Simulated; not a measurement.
# NaF: Seebeck coefficient against doping

Villiaumite (NaF) (space group Fm3̄m, No. 225), with a = 4.640 Å. The bands were computed in Quantum ESPRESSO with PBEsol on 20 × 20 × 20 k-points. The curves assume rigid bands and one relaxation time τ for all carriers.

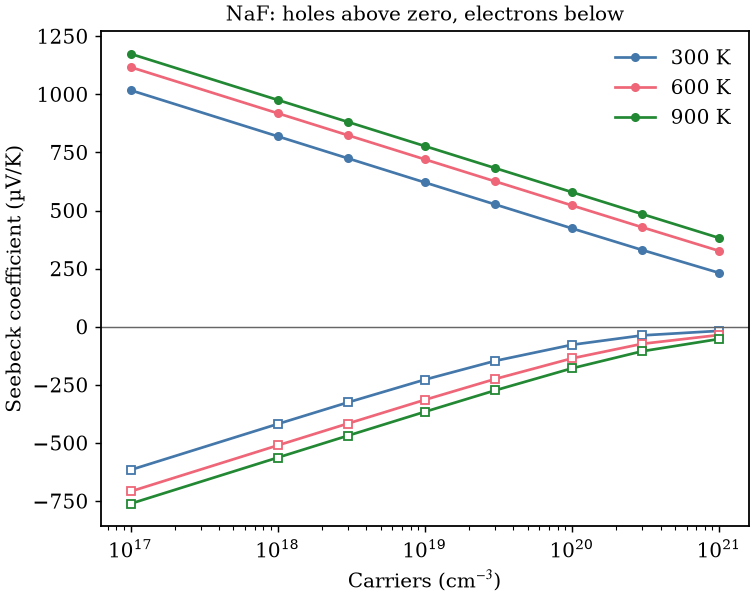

With 10²⁰ carriers per cm³ at 300 K, holes give 423 µV/K and electrons −78 µV/K. The larger value goes with the band edge that holds more states: the density-of-states masses at 300 K are 12 m_e for holes and 0.55 m_e for electrons, all valleys counted. Between 10¹⁸ and 10¹⁹ cm⁻³ |S| of holes falls by 198 µV/K, close to (k_B/e) ln 10 = 198 µV/K, the step per tenfold doping when carriers are few enough for Boltzmann statistics. At every doping shown |S| is larger at 900 K than at 300 K. A crystal with so wide a gap can hardly be doped like this; the curves show what its bands alone would give.

Measured cost of this study's runs, whether or not they are used above (PBEsol, NaF, 2 atoms), on shared hosts:

| program | run | k-mesh | cutoff | dense mesh | hardware | runs | wall time |
| --- | --- | --- | --- | --- | --- | --- | --- |
| Quantum ESPRESSO's pw.x | SCF | 6×6×6 | 88 Ry | – | 4 MPI ranks of Arm Neoverse V1 | 1 | 2.5 s |
| Quantum ESPRESSO's pw.x | SCF | 8×8×8 | 88 Ry | – | 4 MPI ranks of Arm Neoverse V1 | 7 | 3.9 to 7.4 s each |
| Quantum ESPRESSO's pw.x | states at fixed density | 24×24×24 | 88 Ry | 24×24×24 | 4 MPI ranks of Arm Neoverse V1 | 1 | 29 s |
| Quantum ESPRESSO's pw.x | bands at fixed density | – | 88 Ry | – | 4 MPI ranks of Arm Neoverse V1 | 7 | 1 to 8.8 s each |
| Quantum ESPRESSO's ph.x | phonons by linear response | 8×8×8 | 88 Ry | – | 4 MPI ranks of Arm Neoverse V1 | 1 | 63 s |
| Quantum ESPRESSO's dynmat.x | zone-centre modes, IR and Raman | 8×8×8 | 88 Ry | – | 1 thread of Arm Neoverse V1 | 2 | 0.45 s each |
| Quantum ESPRESSO's pw.x | SCF | 8×8×8 | 45 Ry | – | 4 MPI ranks of Arm Neoverse V1 | 1 | 2.5 s |
| Quantum ESPRESSO's pw.x | states at fixed density | 20×20×20 | 45 Ry | 20×20×20 | 4 MPI ranks of Arm Neoverse V1 | 1 | 8.9 s |
| Quantum ESPRESSO's pw.x | bands at fixed density | – | 45 Ry | – | 4 MPI ranks of Arm Neoverse V1 | 1 | 4.5 s |

Each time is that of one step. Some steps read the files of earlier runs, which need not all be listed here.

[This study's Quantum ESPRESSO runs used version 7.5.]
